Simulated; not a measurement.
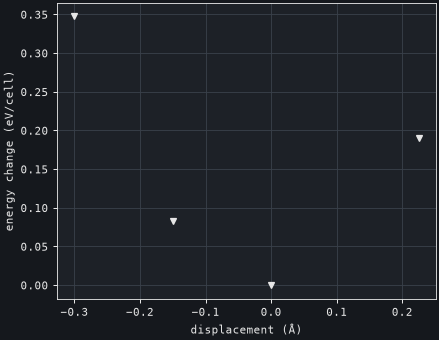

The plot gives the computed energy change against displacement for Mg₂NCl, space group R-3m (No. 166).

Starting cell:
```xyz
4
Lattice="1.6607 0.9588 6.0030 -1.6607 0.9588 6.0030 0.0000 -1.9176 6.0030" Properties=species:S:1:pos:R:3 pbc="T T T"
Mg    0.0000    0.0000    4.0127
Mg    0.0000    0.0000   13.9963
N     0.0000    0.0000    9.0045
Cl    0.0000    0.0000    0.0000
```

Method: all atoms of one element of a crystal moved along a line, all else fixed, by plane-wave density functional theory with PAW datasets, free energies less that of the undisturbed cell, pressure positive in compression; scalar-relativistic. Level: LDA, no spin polarisation.

```
       setting                              value
   wave cutoff                             420 eV
        k mesh                              9×9×9
   occupations                           Gaussian
smearing width                            0.05 eV
       k shift             (0, 0, 0) (mesh steps)
         start                           as given
 moved element                                  N
     direction  (1, 0, 0) (Cartesian unit vector)
```

From this curve and the settings, what does the calculation give for the force along the direction (sum over moved atoms), pressure and gap on the k mesh at the same points?

The force along the direction (sum over moved atoms) falls from 2.46 eV/Å at displacement −0.300 Å to −1.75 eV/Å at 0.225 Å, and changes sign near 0.00 Å. The pressure goes from −2.583 GPa at displacement −0.300 Å to −4.084 GPa at 0.225 Å, not monotonically, with a low of −5.986 GPa at 0.000 Å. The gap on the k mesh stays open and runs from 2.111 eV at displacement −0.300 Å to 2.138 eV at 0.225 Å, with its largest value, 2.163 eV, at 0.000 Å.

| displacement (Å) | force along the direction (sum over moved atoms) (eV/Å) | pressure (GPa) | gap on the k mesh (eV) |
| --- | --- | --- | --- |
| −0.300 | 2.46 | −2.583 | 2.111 |
| −0.150 | 1.12 | −5.144 | 2.153 |
| 0.000 | 0.00 | −5.986 | 2.163 |
| 0.225 | −1.75 | −4.084 | 2.138 |

Caveats: odd k mesh can miss points on the zone edge; reference crystal is not relaxed.

Timing: 4 of the runs behind this (LDA single point; inputs of 4 atoms) needed 4.2 to 17 s of wall time each, on one thread (processor not recorded). Launch command: `dft run input.yaml --threads 1 --pin off --max-ram 1228MiB --backend cpu --events-out ev --progress --plain --runs-dir out`. The program was a development build.
